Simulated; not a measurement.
Single-point calculation, with input and output: Al7Sb6H22 (charge −1)

System: Al7Sb6H22 (Al7Sb6 wurtzite other disc), charge −1.
Method: RKS PBE0-D4/def2-TZVP.

The geometry comes from this level: PBE-D4/def2-SVP. Figures and captions count atoms from 1; the log counts them from 0 in places.

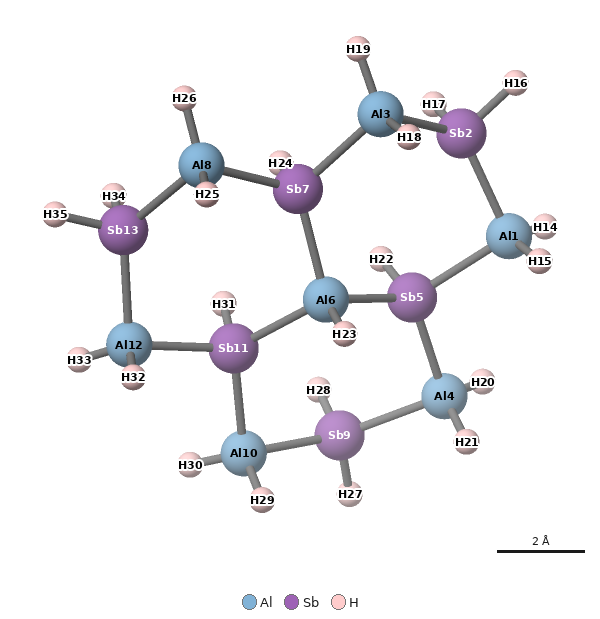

Figure 1. The structure as given in the input (ball-and-stick view, seen at a tilt; atoms are numbered from 1 in the order of the input). Sticks mark near contacts.

**Input file**
```yaml
crystal:
  periodic: [false, false, false]
  atoms:
    - {symbol: Al, position_ang: [-2.184800, -4.078749, -0.405238]}
    - {symbol: Sb, position_ang: [-4.119459, -2.375513, 0.474132]}
    - {symbol: Al, position_ang: [-4.624716, 0.154806, -0.396673]}
    - {symbol: Al, position_ang: [2.178746, -4.081327, -0.407373]}
    - {symbol: Sb, position_ang: [-0.002202, -2.508495, -0.090820]}
    - {symbol: Al, position_ang: [-0.001193, 0.000577, -1.082290]}
    - {symbol: Sb, position_ang: [-2.171067, 1.255519, -0.084056]}
    - {symbol: Al, position_ang: [-2.440692, 3.931516, -0.395298]}
    - {symbol: Sb, position_ang: [4.116117, -2.382381, 0.471844]}
    - {symbol: Al, position_ang: [4.624518, 0.147727, -0.398401]}
    - {symbol: Sb, position_ang: [2.172794, 1.252612, -0.089082]}
    - {symbol: Al, position_ang: [2.446033, 3.927611, -0.404327]}
    - {symbol: Sb, position_ang: [0.004834, 4.755820, 0.473427]}
    - {symbol: H, position_ang: [-2.117883, -5.329898, 0.605615]}
    - {symbol: H, position_ang: [-2.466112, -4.290667, -1.975227]}
    - {symbol: H, position_ang: [-5.610144, -3.234535, 0.590071]}
    - {symbol: H, position_ang: [-3.893543, -2.247404, 2.172573]}
    - {symbol: H, position_ang: [-4.950181, 0.021234, -1.966978]}
    - {symbol: H, position_ang: [-5.672797, 0.838123, 0.616033]}
    - {symbol: H, position_ang: [2.110496, -5.334236, 0.601005]}
    - {symbol: H, position_ang: [2.458054, -4.290608, -1.978293]}
    - {symbol: H, position_ang: [-0.001205, -2.214067, 1.604264]}
    - {symbol: H, position_ang: [-0.003320, 0.001267, -2.686037]}
    - {symbol: H, position_ang: [-1.913512, 1.103510, 1.610151]}
    - {symbol: H, position_ang: [-2.491276, 4.281357, -1.965224]}
    - {symbol: H, position_ang: [-3.552705, 4.498194, 0.620715]}
    - {symbol: H, position_ang: [5.605904, -3.244045, 0.587378]}
    - {symbol: H, position_ang: [3.889838, -2.254546, 2.170408]}
    - {symbol: H, position_ang: [4.952251, 0.013648, -1.968150]}
    - {symbol: H, position_ang: [5.672005, 0.829584, 0.615978]}
    - {symbol: H, position_ang: [1.916071, 1.107048, 1.605884]}
    - {symbol: H, position_ang: [2.489733, 4.276287, -1.974665]}
    - {symbol: H, position_ang: [3.564226, 4.493535, 0.605890]}
    - {symbol: H, position_ang: [0.010134, 4.498213, 2.172787]}
    - {symbol: H, position_ang: [0.005852, 6.477082, 0.589678]}
basis:
  gaussian: {orbitals: def2-TZVP, fitting: {mean_field: def2-universal-jkfit}, initial_orbitals: start.molden}
total_charge: -1
hamiltonian: {xc: pbe0, dispersion: d4}
scf: {omitted_lower_state_checks: [starts]}
output: {forces: true, orbitals: {seedname: orbitals}}
```

Machine: 2 CPU threads and a GPU, shared host.

Command:
```bash
dft run in.yaml --threads 2 --pin off --events-out ev --progress --plain --max-ram 22528MiB --backend cuda --devices 0, --max-vram 18GiB
```

**The program's output**
```
Functional definition: PBE0
  name "PBE0"
  cite "Adamo & Barone, J. Chem. Phys. 110, 6158 (1999) doi:10.1063/1.478522"
  cite "Perdew, Burke & Ernzerhof, Phys. Rev. Lett. 77, 3865 (1996) doi:10.1103/PhysRevLett.77.3865"
  parent pbe
  parameter a = 0.25
  parameter kappa = 0.804
  parameter beta = 0.06672455060314922
  exchange = (1 - a)*pbe_x(kappa = kappa, mu = beta*pi^2/3) + a*exact_x
  correlation = pbe_c(beta = beta)
these checks for a lower state are left out or cut short: starts
2600 factors; integrals over basis functions are off by at most 6.9e-1 eV
mean field evaluation 1: about -85747.9516 eV, gradient 1.4e2 eV
mean field evaluation 2: about -85751.5409 eV, gradient 4.9e0 eV
mean field evaluation 4: about -85751.6535 eV, gradient 1.0e-1 eV
mean field evaluation 8: about -85751.6537 eV, gradient 1.9e-5 eV
mean field -85751.65365264 eV, -3151.3151471760 hartree, gradient 1.9e-5 eV, S^2 0.000000; 0 other end points of the search recorded, 0 dependent functions left out
the calculation of the forces begins
reference -85751.65374781 eV, -3151.3151506735 hartree; 126, 126 occupied and 565, 565 virtual orbitals, 2600 factors
Total energy: -85753.34205315 eV, -3151.3771947504 hartree
Atom 0 at    -2.184800    -4.078749    -0.405238 Å, force    -0.001425    -0.050963    -0.031390 eV/Å
Atom 1 at    -4.119459    -2.375513     0.474132 Å, force    -0.208751    -0.118415     0.323098 eV/Å
Atom 2 at    -4.624716     0.154806    -0.396673 Å, force    -0.041930     0.023282    -0.040186 eV/Å
Atom 3 at     2.178746    -4.081327    -0.407373 Å, force    -0.002467    -0.050976    -0.038296 eV/Å
Atom 4 at    -0.002202    -2.508495    -0.090820 Å, force     0.002875     0.053728     0.267120 eV/Å
Atom 5 at    -0.001193     0.000577    -1.082290 Å, force    -0.000501    -0.000047    -0.079290 eV/Å
Atom 6 at    -2.171067     1.255519    -0.084056 Å, force     0.046189    -0.028412     0.264810 eV/Å
Atom 7 at    -2.440692     3.931516    -0.395298 Å, force    -0.042077     0.022121    -0.035972 eV/Å
Atom 8 at     4.116117    -2.382381     0.471844 Å, force     0.213754    -0.118899     0.326549 eV/Å
Atom 9 at     4.624518     0.147727    -0.398401 Å, force     0.045107     0.022754    -0.038909 eV/Å
Atom 10 at     2.172794     1.252612    -0.089082 Å, force    -0.048224    -0.026279     0.267625 eV/Å
Atom 11 at     2.446033     3.927611    -0.404327 Å, force     0.043204     0.026055    -0.038388 eV/Å
Atom 12 at     0.004834     4.755820     0.473427 Å, force     0.005029     0.251500     0.334980 eV/Å
Atom 13 at    -2.117883    -5.329898     0.605615 Å, force    -0.010407     0.152347    -0.123617 eV/Å
Atom 14 at    -2.466112    -4.290667    -1.975227 Å, force     0.032834     0.024337     0.185793 eV/Å
Atom 15 at    -5.610144    -3.234535     0.590071 Å, force     0.293758     0.169128    -0.035362 eV/Å
Atom 16 at    -3.893543    -2.247404     2.172573 Å, force    -0.031075    -0.019224    -0.333386 eV/Å
Atom 17 at    -4.950181     0.021234    -1.966978 Å, force     0.036933     0.016567     0.187744 eV/Å
Atom 18 at    -5.672797     0.838123     0.616033 Å, force     0.125544    -0.084827    -0.121335 eV/Å
Atom 19 at     2.110496    -5.334236     0.601005 Å, force     0.010502     0.151822    -0.122119 eV/Å
Atom 20 at     2.458054    -4.290608    -1.978293 Å, force    -0.032530     0.023200     0.188011 eV/Å
Atom 21 at    -0.001205    -2.214067     1.604264 Å, force    -0.000685    -0.056964    -0.317066 eV/Å
Atom 22 at    -0.003320     0.001267    -2.686037 Å, force     0.000819     0.001010     0.195648 eV/Å
Atom 23 at    -1.913512     1.103510     1.610151 Å, force    -0.048345     0.031153    -0.316343 eV/Å
Atom 24 at    -2.491276     4.281357    -1.965224 Å, force     0.006464    -0.041085     0.188292 eV/Å
Atom 25 at    -3.552705     4.498194     0.620715 Å, force     0.132077    -0.064858    -0.120706 eV/Å
Atom 26 at     5.605904    -3.244045     0.587378 Å, force    -0.299646     0.173340    -0.035316 eV/Å
Atom 27 at     3.889838    -2.254546     2.170408 Å, force     0.032591    -0.019265    -0.335131 eV/Å
Atom 28 at     4.952251     0.013648    -1.968150 Å, force    -0.037372     0.016449     0.187136 eV/Å
Atom 29 at     5.672005     0.829584     0.615978 Å, force    -0.125680    -0.084908    -0.122058 eV/Å
Atom 30 at     1.916071     1.107048     1.605884 Å, force     0.047806     0.027633    -0.316994 eV/Å
Atom 31 at     2.489733     4.276287    -1.974665 Å, force    -0.004222    -0.040979     0.187149 eV/Å
Atom 32 at     3.564226     4.493535     0.605890 Å, force    -0.136765    -0.066318    -0.121713 eV/Å
Atom 33 at     0.010134     4.498213     2.172787 Å, force    -0.003621     0.034648    -0.341494 eV/Å
Atom 34 at     0.005852     6.477082     0.589678 Å, force     0.000239    -0.348655    -0.038886 eV/Å
Dipole moment:     0.000392    -0.001528     0.770064 e Å
Checks for a lower state left out: starts
```

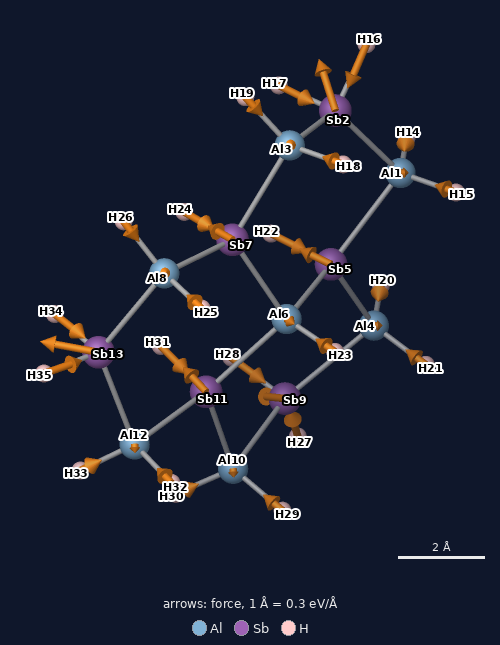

Figure 2. Forces on the atoms as orange arrows (ball-and-stick view, seen at a tilt; atoms are numbered from 1 in the order of the input). The largest act on Sb13 (0.42 eV/Å); Sb9 (0.41 eV/Å); Sb2 (0.40 eV/Å); H27, H35 (0.35 eV/Å), among others. The geometry is not a stationary point of this energy.

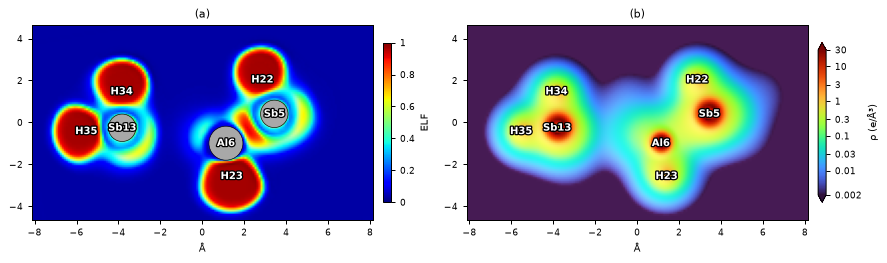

Figure 3. (a) ELF; (b) total electron density on the plane of atoms H34, Sb13 and H35. Grey discs, where drawn, cover atomic cores. Atoms in the plane: Sb, Al and H. Al–H (1.60 Å): ρ at the midpoint is about 0.53 e/Å³; the ELF climbs to about 1 towards the hydrogen, as it does in any bond to H. Sb–H (1.72 Å): ρ is about 1.1 e/Å³ halfway, with its minimum of 0.76 e/Å³ about 1.1 Å from Sb; the ELF climbs to about 1 towards the hydrogen.

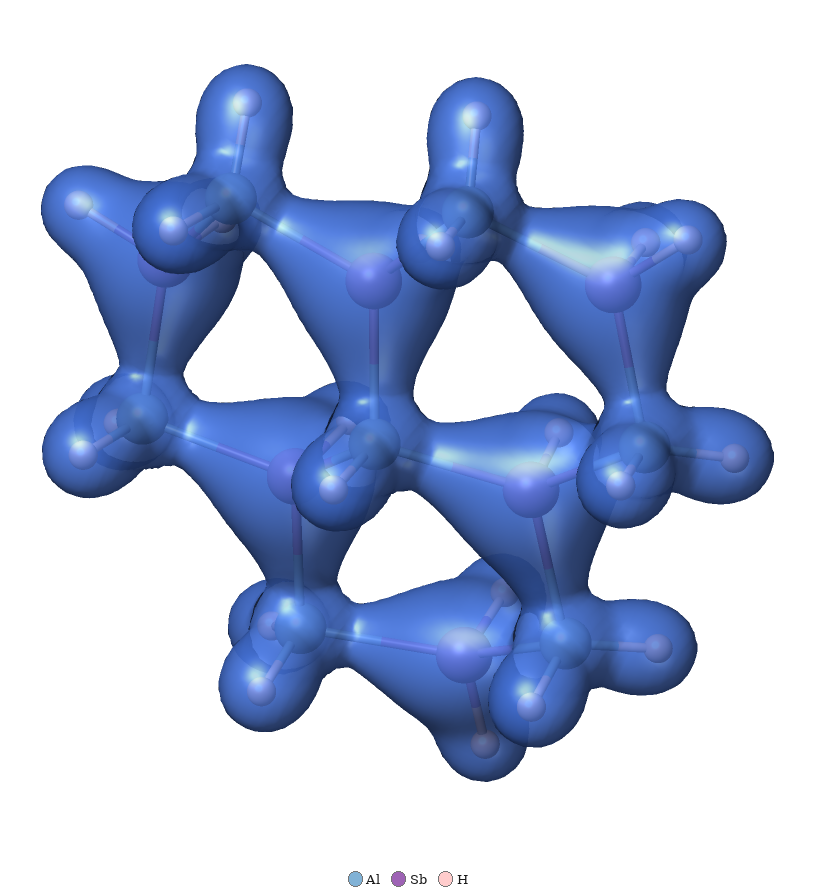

Figure 4. Isosurface of the electron density at 0.2 e/Å³ (blue), seen at a tilt. At this value the surface is in one piece. On the grid the lowest density along these lines, outside the cores, is 0.31 e/Å³ (Al–Sb, 2.70 Å), 0.53 e/Å³ (Al–H, 1.60 Å) and 0.78 e/Å³ (Sb–H, 1.72 Å).

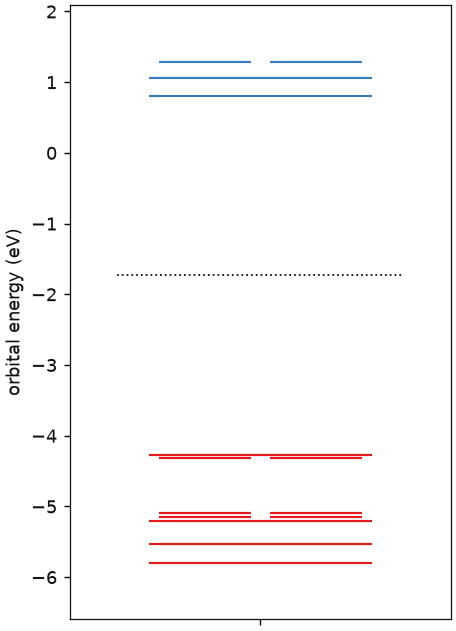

Figure 5. Orbital energies near the frontier; the dotted line parts filled from empty levels, and levels within 0.02 eV of each other stand side by side. Highest filled −4.28 eV, lowest empty 0.81 eV, 5.09 eV apart.

**Key numbers**

- outcome: converged
- total energy: −85753.3421 eV
- mean-field energy: −85751.6537 eV
- dispersion energy: −1.6883 eV
- SCF solution under orbital rotations: stable
- HOMO: −4.28 eV
- LUMO: 0.81 eV
- largest force (length of the vector): 0.419 eV/Å
- wall time: 12 s (CPU time 15 s)
- peak memory: 1.6 GiB

Hardware used: one NVIDIA H100 GPU, with 2 threads of AMD EPYC 7R13. The machine and GPU were shared, and the program was a development build.
